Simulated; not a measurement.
# Phonons of SrHg (Pm-3m) against volume, part 2 of 2

Does SrHg (Pm-3m) expand much on heating, by its phonons?

DFT PBEsol, scalar-relativistic, plane waves, PAW; PAW set soft_1.

So far, highest frequency on the path or at a solved wavevector (cm⁻¹): step 2 (response at finite wavevector) 120.

### Step 4. Phonons at the other volume, volume ratio 0.97

The phonons are repeated at this volume on the same k and q meshes.

File input.yaml:

```yaml
crystal:
  lattice:
    - [3.878421883, 0.0, 0.0]
    - [0.0, 3.878421883, 0.0]
    - [0.0, 0.0, 3.878421883]
  atoms:
    - { symbol: Sr, position: [0.5, 0.5, 0.5] }
    - { symbol: Hg, position: [0.0, 0.0, 0.0] }
kpoints:
  mp_grid: { grid: [12, 12, 12] }
hamiltonian:
  xc: pbesol
  pseudopotentials: { kind: paw, paw: { folder: soft_1 }, xc_functional: pbe }
scf:
  occupations: { method: methfessel_paxton, width: 0.2 }
output:
  eigenvalues: true
phonons:
  method: dfpt
  qmesh: [4, 4, 4]
  temperatures: { t_max: 1000, t_step: 50 }
  qpath:
    path:
      - [[0.0, 0.0, 0.0], [0.0, 0.5, 0.0], [0.5, 0.5, 0.0], [0.0, 0.0, 0.0], [0.5, 0.5, 0.5], [0.0, 0.5, 0.0]]
      - [[0.5, 0.5, 0.5], [0.5, 0.5, 0.0]]
    npoints: 10
```

The run is started by

```sh
> dft run input.yaml --threads 4 --pin off --max-ram 10240MiB --backend cpu --events-out ev --progress --plain --runs-dir out
```

Numbers of over 12 decimals in the logs are rounded to 6 here.

The log of the run:

```text
[...]
Crystal: 2 atoms, lattice volume = 58.340 Å³
Basis set: ecut = 420 eV, 1189 PW (Γ), exchange–correlation on 54×54×54 points (8 copies of the dense FFT grid, shifted against one another)
Bands: 19, of which v1, the nominal top of the filled ones, is band 15 counted from 1 (14 counted from 0)
Symmetry: 48 space group operations
k-points: 84 of 1728
[...]
SCF iter   1: F=—  HF=-17166.066609 eV  |F-HF|=—  |Δ(HF+E_count)|=         —  Δρ=9.34e-2  dr2=9.50e0  ethr=3.10e-3  ⟨swp⟩=7.2  Hψ=9352  notcnv=0
[...]
SCF iter  11: F=-17163.351646 eV  HF=-17163.351646 eV  |F-HF|=7.28e-12  |Δ(HF+E_count)|=  1.09e-11  S|Δr|=    0.00e0  Δρ=4.81e-8  dr2=1.21e-12  ethr=1.00e-12  ⟨swp⟩=8.6  Hψ=9178  notcnv=0
SCF 1 converged in 11 iterations: F = -17163.351646 eV  dr2 = 1.21e-12
[...]
SCF iter   7: F=-17163.351646 eV  HF=-17163.351646 eV  |F-HF|=7.28e-12  |Δ(HF+E_count)|=    0.00e0  S|Δr|=    0.00e0  Δρ=1.61e-7  dr2=7.69e-12  ethr=1.00e-12  ⟨swp⟩=2.0  Hψ=2415  notcnv=0
SCF 2 converged in 7 iterations: F = -17163.351646 eV  dr2 = 7.69e-12
[...]
NSCF: frozen V_eff on 84 k-points
[...]
SCF converged after 11 iterations
[...]
Free energy (F): -17163.351646 eV
[...]
Internal energy: -17163.347749 eV  (E = F + TS)
E sigma→0 (E₀):  -17163.350671 eV
Entropy (-TS):   -0.003897 eV (-1.948 meV/atom)
Fermi energy:    11.175270 eV
[...]
--- Band table (eV; the first three rows and the last of 84) ---
  k-point 0: bands = [... 11 lower, 4.1100, 4.1100, 4.1273, 12.7969, 12.7969, 15.4946, 15.4946, 15.4946]
  k-point 1: bands = [... 11 lower, 4.1054, 4.1122, 4.2182, 12.6688, 12.7978, 15.1535, 15.1849, 15.1849]
  k-point 2: bands = [... 11 lower, 4.0928, 4.1182, 4.4897, 12.0951, 12.8003, 14.6464, 14.6464, 14.9419]
  k-point 83: bands = [... 11 lower, 4.3877, 4.3877, 8.7876, 10.1494, 10.1494, 10.1494, 16.8223, 16.8223]
[...]
ASR residual: 1.077e-5 → 0.000e0 eV/Å²; symmetrization residual: 2.826e-5 eV/Å²
  ASR residual per site (eV/Å²): 1.08e-5 3.16e-6
  Γ frequencies (cm⁻¹): 0.00 0.00 0.00 96.69 96.69 96.69
--- Phonons (arbitrary-q DFPT): 10 irreducible q on the 4×4×4 mesh ---
[...]
interpolated dispersion: 62 rows × 6 modes
[...]
```

Elapsed: 7.7 min, on 4 threads of Arm Neoverse V1, shared host; peak memory 2.4 GiB; 30 min of CPU time.

Numbers from this step:

```
sum-rule residual before enforcement                       : 1.08e-5 eV/Å²
highest frequency on the path or at a solved wavevector    : 124.5 cm⁻¹
mean frequency                                             : 74.6 cm⁻¹
Debye temperature (second moment)                          : 151 K
logarithmic mean frequency                                 : 67 cm⁻¹
highest optical mode at the zone centre (no LO-TO term)    : 96.69 cm⁻¹
lowest optical zone-centre mode                            : 96.69 cm⁻¹
lowest mode on the q mesh (acoustic modes at Γ apart)      : 30.45 cm⁻¹
zero-point energy per atom                                 : 13.87 meV
heat capacity at 300 K                                     : 24.63 J/(mol atoms K)
vibrational entropy at 300 K                               : 53.41 J/(mol atoms K)
edges of the widest gap between branches, on path and mesh : 55.1, 75.2 cm⁻¹
```

Frequencies (cm⁻¹) solved at each irreducible wavevector; negative means imaginary. Frequencies by wavevector, by row:

| q in reciprocal lattice units | star | mode 1 | mode 2 | mode 3 | mode 4 | mode 5 | mode 6 |
| --- | --- | --- | --- | --- | --- | --- | --- |
| 0 0 0 | 1 | 0 | 0 | 0 | 96.7 | 96.7 | 96.7 |
| 0 0 0.25 | 6 | 35.7 | 35.7 | 45.7 | 91.8 | 91.8 | 107.3 |
| 0 0 -0.5 | 3 | 53 | 54.5 | 54.5 | 83.8 | 83.8 | 120.8 |
| 0 0.25 0.25 | 12 | 30.4 | 45.4 | 54.2 | 86.5 | 107.3 | 107.7 |
| 0 0.25 -0.5 | 12 | 38.2 | 46.1 | 54.6 | 79.2 | 108.3 | 122.1 |
| 0 -0.5 -0.5 | 3 | 31.6 | 31.6 | 52.1 | 75.2 | 123.1 | 123.1 |
| 0.25 0.25 0.25 | 8 | 43.7 | 43.7 | 50 | 104.2 | 106.9 | 106.9 |
| 0.25 0.25 -0.5 | 12 | 36.7 | 44.3 | 53.7 | 104.3 | 106.5 | 122.3 |
| 0.25 -0.5 -0.5 | 6 | 40.8 | 40.8 | 50.3 | 100.7 | 123.8 | 123.8 |
| -0.5 -0.5 -0.5 | 1 | 47.8 | 47.8 | 47.8 | 124.5 | 124.5 | 124.5 |

The highest optical mode at the zone centre (no LO-TO term) is 96.7 cm⁻¹, +6.2 cm⁻¹ against the base run.

### Step 5. Relaxing at another volume, volume ratio 1.03

The volume is scaled by 1.03 and held; symmetry leaves nothing to relax, so this is a single point. The modes can then be followed against volume.

input.yaml, the sections that differ from step 4:

```yaml
crystal:
  lattice:
    - [3.9567949557, 0.0, 0.0]
    - [0.0, 3.9567949557, 0.0]
    - [0.0, 0.0, 3.9567949557]
  atoms:
    - { symbol: Sr, position: [0.5, 0.5, 0.5] }
    - { symbol: Hg, position: [0.0, 0.0, 0.0] }
output:
  forces: true
  stress: true
  eigenvalues: true
# kpoints, hamiltonian, scf: as in step 4
# phonons: removed
```

The log of the run:

```text
[...]
Crystal: 2 atoms, lattice volume = 61.948 Å³
Basis set: ecut = 420 eV, 1213 PW (Γ), exchange–correlation on 54×54×54 points (8 copies of the dense FFT grid, shifted against one another)
Bands: 19, of which v1, the nominal top of the filled ones, is band 15 counted from 1 (14 counted from 0)
Symmetry: 48 space group operations
[...]
k-points: 84 of 1728
[...]
--- Band table (eV; the first three rows and the last of 84) ---
  k-point 0: bands = [... 11 lower, 3.4027, 3.4027, 3.5573, 11.9792, 11.9792, 14.4837, 14.4837, 14.4837]
  k-point 1: bands = [... 11 lower, 3.3983, 3.4046, 3.6411, 11.8400, 11.9833, 14.1290, 14.2081, 14.2081]
  k-point 2: bands = [... 11 lower, 3.3862, 3.4097, 3.8917, 11.2420, 11.9948, 13.7193, 13.7193, 13.9396]
  k-point 83: bands = [... 11 lower, 3.6478, 3.6478, 7.9025, 9.4902, 9.4902, 9.4902, 15.6411, 15.6411]
[key lines of the parts left out:]
SCF converged after 8 iterations
Free energy (F): -17163.352288 eV
Fermi energy:    10.373755 eV
P = ⅓ Tr σ = -0.9056 GPa (-9.056 kbar)
```

Elapsed: 1.8 s, on 4 threads; peak memory 0.38 GiB; 6.4 s of CPU time.

Numbers from this step:

- pressure: -0.9056 GPa
- volume per atom: 30.97 Å³

The run ends at a pressure of -0.91 GPa.

### Step 6. Phonons at the other volume, volume ratio 1.03

The phonons are repeated at this volume on the same k and q meshes.

input.yaml: that of step 5 with these lines changed.

```diff
@@ -16,4 +16,11 @@
 output:
-  forces: true
-  stress: true
   eigenvalues: true
+phonons:
+  method: dfpt
+  qmesh: [4, 4, 4]
+  temperatures: { t_max: 1000, t_step: 50 }
+  qpath:
+    path:
+      - [[0.0, 0.0, 0.0], [0.0, 0.5, 0.0], [0.5, 0.5, 0.0], [0.0, 0.0, 0.0], [0.5, 0.5, 0.5], [0.0, 0.5, 0.0]]
+      - [[0.5, 0.5, 0.5], [0.5, 0.5, 0.0]]
+    npoints: 10
```

The log of the run:

```text
[...]
Crystal: 2 atoms, lattice volume = 61.948 Å³
Basis set: ecut = 420 eV, 1213 PW (Γ), exchange–correlation on 54×54×54 points (8 copies of the dense FFT grid, shifted against one another)
Bands: 19, of which v1, the nominal top of the filled ones, is band 15 counted from 1 (14 counted from 0)
Symmetry: 48 space group operations
k-points: 84 of 1728
[...]
k-point 83: bands = [... 11 lower, 3.6479, 3.6479, 7.9025, 9.4901, 9.4901, 9.4901, 15.6410, 15.6410]
[...]
ASR residual: 5.780e-5 → 0.000e0 eV/Å²; symmetrization residual: 7.341e-6 eV/Å²
  ASR residual per site (eV/Å²): 5.78e-5 2.47e-5
  Γ frequencies (cm⁻¹): 0.00 0.00 0.00 84.69 84.69 84.69
--- Phonons (arbitrary-q DFPT): 10 irreducible q on the 4×4×4 mesh ---
[...]
interpolated dispersion: 62 rows × 6 modes
[...]
[key lines of the parts left out:]
SCF converged after 11 iterations
Free energy (F): -17163.352288 eV
Fermi energy:    10.373742 eV
```

Elapsed: 9 min, on 4 threads; peak memory 2.5 GiB.

Numbers from this step:

| Property | Result |
| --- | --- |
| sum-rule residual before enforcement | 5.78e-5 eV/Å² |
| highest frequency on the path or at a solved wavevector | 114.9 cm⁻¹ |
| mean frequency | 67.1 cm⁻¹ |
| Debye temperature (second moment) | 136 K |
| logarithmic mean frequency | 60.3 cm⁻¹ |
| highest optical mode at the zone centre (no LO-TO term) | 84.69 cm⁻¹ |
| lowest optical zone-centre mode | 84.69 cm⁻¹ |
| lowest mode on the q mesh (acoustic modes at Γ apart) | 29.71 cm⁻¹ |
| zero-point energy per atom | 12.47 meV |
| heat capacity at 300 K | 24.69 J/(mol atoms K) |
| vibrational entropy at 300 K | 55.99 J/(mol atoms K) |
| edges of the widest gap between branches, on path and mesh | 48.7, 65.3 cm⁻¹ |

Frequencies (cm⁻¹) solved at each irreducible wavevector; negative means imaginary. Frequencies by wavevector, by row:

| q in reciprocal lattice units | star | mode 1 | mode 2 | mode 3 | mode 4 | mode 5 | mode 6 |
| --- | --- | --- | --- | --- | --- | --- | --- |
| 0 0 0 | 1 | 0 | 0 | 0 | 84.7 | 84.7 | 84.7 |
| 0 0 0.25 | 6 | 31.7 | 31.7 | 40.9 | 80.6 | 80.6 | 95.5 |
| 0 0 -0.5 | 3 | 47.3 | 47.9 | 47.9 | 74.2 | 74.2 | 109.8 |
| 0 0.25 0.25 | 12 | 29.7 | 40.1 | 47.6 | 76.2 | 95.9 | 96.7 |
| 0 0.25 -0.5 | 12 | 36.4 | 41.6 | 48 | 69.7 | 97.5 | 110.6 |
| 0 -0.5 -0.5 | 3 | 31.9 | 31.9 | 45.3 | 65.3 | 112.3 | 112.3 |
| 0.25 0.25 0.25 | 8 | 39.3 | 39.3 | 45.1 | 93.1 | 96.1 | 96.1 |
| 0.25 0.25 -0.5 | 12 | 34.5 | 39.5 | 46.5 | 93.2 | 97 | 111.1 |
| 0.25 -0.5 -0.5 | 6 | 37.3 | 37.3 | 42.9 | 91.5 | 113.5 | 113.5 |
| -0.5 -0.5 -0.5 | 1 | 41.8 | 41.8 | 41.8 | 114.9 | 114.9 | 114.9 |

The highest optical mode at the zone centre (no LO-TO term) is 84.7 cm⁻¹, -5.8 cm⁻¹ against the base run.

### Step 7. Grüneisen parameters

The Grüneisen parameter of a mode is minus the logarithmic change of its frequency with volume, −d ln ω / d ln V; weighted by heat capacity it gives the expansion.

Numbers from this step:

- bulk modulus: 33 GPa

The phonon branches at the labelled points (cm⁻¹):

| point | branch 1 | branch 2 | branch 3 | branch 4 | branch 5 | branch 6 |
| --- | --- | --- | --- | --- | --- | --- |
| Γ | 0 | 0 | 0 | 90 | 90 | 90 |
| X | 50 | 51 | 51 | 79 | 79 | 115 |
| M | 32 | 32 | 49 | 70 | 118 | 118 |
| Γ | 0 | 0 | 0 | 90 | 90 | 90 |
| R | 45 | 45 | 45 | 120 | 120 | 120 |
| X | 50 | 51 | 51 | 79 | 79 | 115 |
| jump to R | 45 | 45 | 45 | 120 | 120 | 120 |
| M | 32 | 32 | 49 | 70 | 118 | 118 |

The same for volume x 0.97:

| point | branch 1 | branch 2 | branch 3 | branch 4 | branch 5 | branch 6 |
| --- | --- | --- | --- | --- | --- | --- |
| Γ | 0 | 0 | 0 | 97 | 97 | 97 |
| X | 53 | 54 | 54 | 84 | 84 | 121 |
| M | 32 | 32 | 52 | 75 | 123 | 123 |
| Γ | 0 | 0 | 0 | 97 | 97 | 97 |
| R | 48 | 48 | 48 | 124 | 124 | 124 |
| X | 53 | 54 | 54 | 84 | 84 | 121 |
| R | 48 | 48 | 48 | 124 | 124 | 124 |
| M | 32 | 32 | 52 | 75 | 123 | 123 |

The same for volume x 1.03:

| point | branch 1 | branch 2 | branch 3 | branch 4 | branch 5 | branch 6 |
| --- | --- | --- | --- | --- | --- | --- |
| Γ | 0 | 0 | 0 | 85 | 85 | 85 |
| X | 47 | 48 | 48 | 74 | 74 | 110 |
| M | 32 | 32 | 45 | 65 | 112 | 112 |
| Γ | 0 | 0 | 0 | 85 | 85 | 85 |
| R | 42 | 42 | 42 | 115 | 115 | 115 |
| X | 47 | 48 | 48 | 74 | 74 | 110 |
| R | 42 | 42 | 42 | 115 | 115 | 115 |
| M | 32 | 32 | 45 | 65 | 112 | 112 |

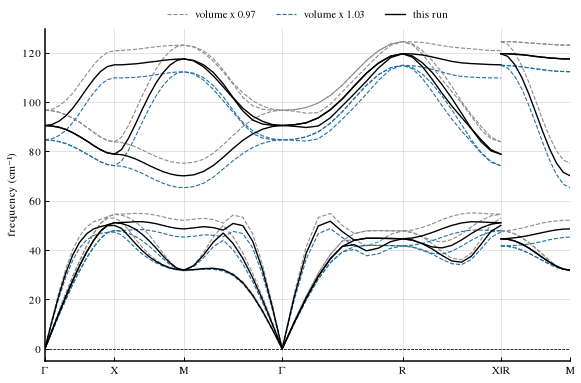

Phonon branches along the path; dashed: volume x 0.97 and volume x 1.03.

Mode Grueneisen parameter -dln(w)/dln(V), modes matched by rank; at Γ the acoustic branches take the value of a neighbouring point of the path. Mode grüneisen parameters along the path, in :

| point | branch 1 | branch 2 | branch 3 | branch 4 | branch 5 | branch 6 |
| --- | --- | --- | --- | --- | --- | --- |
| Γ | 1.85 | 1.85 | 1.65 | 2.21 | 2.21 | 2.21 |
| X | 1.90 | 2.15 | 2.15 | 2.05 | 2.05 | 1.59 |
| M | -0.16 | -0.16 | 2.33 | 2.35 | 1.53 | 1.53 |
| Γ | 0.84 | 1.81 | 1.97 | 2.21 | 2.21 | 2.21 |
| R | 2.27 | 2.27 | 2.27 | 1.34 | 1.34 | 1.34 |
| X | 1.90 | 2.15 | 2.15 | 2.05 | 2.05 | 1.59 |
| jump to R | 2.27 | 2.27 | 2.27 | 1.34 | 1.34 | 1.34 |
| M | -0.16 | -0.16 | 2.33 | 2.35 | 1.53 | 1.53 |

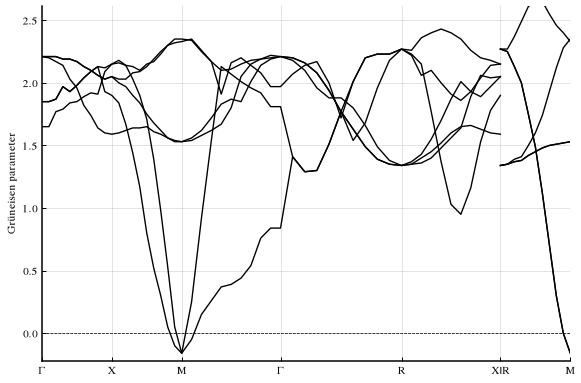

Mode grüneisen parameters along the path.

(dS/dlnV)/C_V. Thermodynamic Grueneisen parameter against temperature:

| temperature (K) | thermodynamic Grueneisen parameter |
| --- | --- |
| 50 | 1.73 |
| 100 | 1.75 |
| 150 | 1.75 |
| 200 | 1.75 |
| 250 | 1.75 |
| 300 | 1.75 |
| 350 | 1.75 |
| 400 | 1.75 |
| 450 | 1.75 |
| 500 | 1.75 |
| 550 | 1.75 |
| 600 | 1.75 |
| 650 | 1.75 |
| 700 | 1.75 |
| 750 | 1.75 |
| 800 | 1.75 |
| 850 | 1.75 |
| 900 | 1.75 |
| 950 | 1.75 |
| 1000 | 1.75 |

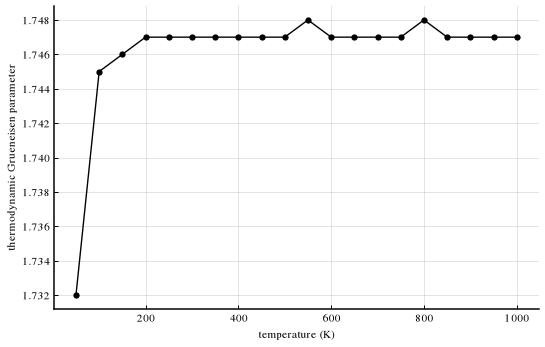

Thermodynamic Grueneisen parameter against temperature.

Gamma C_V/(B V) at the static volume. Table of volume expansion by temperature:

| temperature (K) | volume expansion (1e-6/K) |
| --- | --- |
| 50 | 51.0 |
| 100 | 66.0 |
| 150 | 69.7 |
| 200 | 71.1 |
| 250 | 71.7 |
| 300 | 72.1 |
| 350 | 72.3 |
| 400 | 72.4 |
| 450 | 72.5 |
| 500 | 72.6 |
| 550 | 72.7 |
| 600 | 72.7 |
| 650 | 72.7 |
| 700 | 72.8 |
| 750 | 72.8 |
| 800 | 72.8 |
| 850 | 72.8 |
| 900 | 72.8 |
| 950 | 72.8 |
| 1000 | 72.8 |

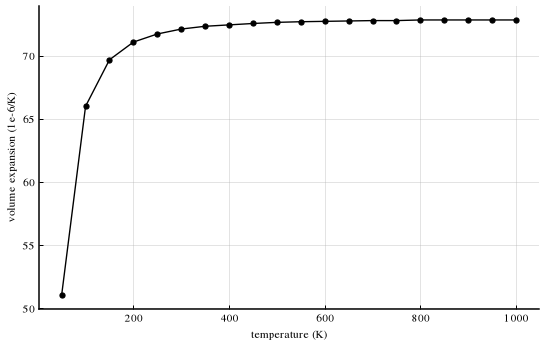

Volume expansion against temperature.

### Step 8. Results

```
bulk modulus                               : 33 GPa
thermodynamic Grüneisen parameter at 300 K : 1.747
volume expansion at 300 K, estimated       : 72.1 × 10⁻⁶ K⁻¹
```

What this shows: By this estimate the volume grows by 72.1 × 10⁻⁶ per kelvin at 300 K. The highest optical mode at Γ goes from 97 to 85 cm⁻¹ as the cell grows, a Grüneisen parameter of 2.21. Mode parameters on the path run from -0.16 to 2.6, with a median of 1.9. Branches are matched by rank, so values near crossings are rough. The expansion is the Grüneisen estimate at the static volume, with the static bulk modulus. With no gap, or one that is small against the smearing, the frequencies hang on the k mesh and the smearing, most of all near Kohn anomalies. Spin-orbit coupling is left out, which can matter for the heavy elements here. The PAW files were made for PBE and serve the other functionals too.

[Logs are printed without paths, hosts, clocks, repeated set-up lines and the standing remarks that a program may print on its own settings, such as how far it seeks lower states.]

[Hosts, paths, dates, database ids (printed as entryN), source tags and the programs' standing remarks are cut or masked in the printed files.]
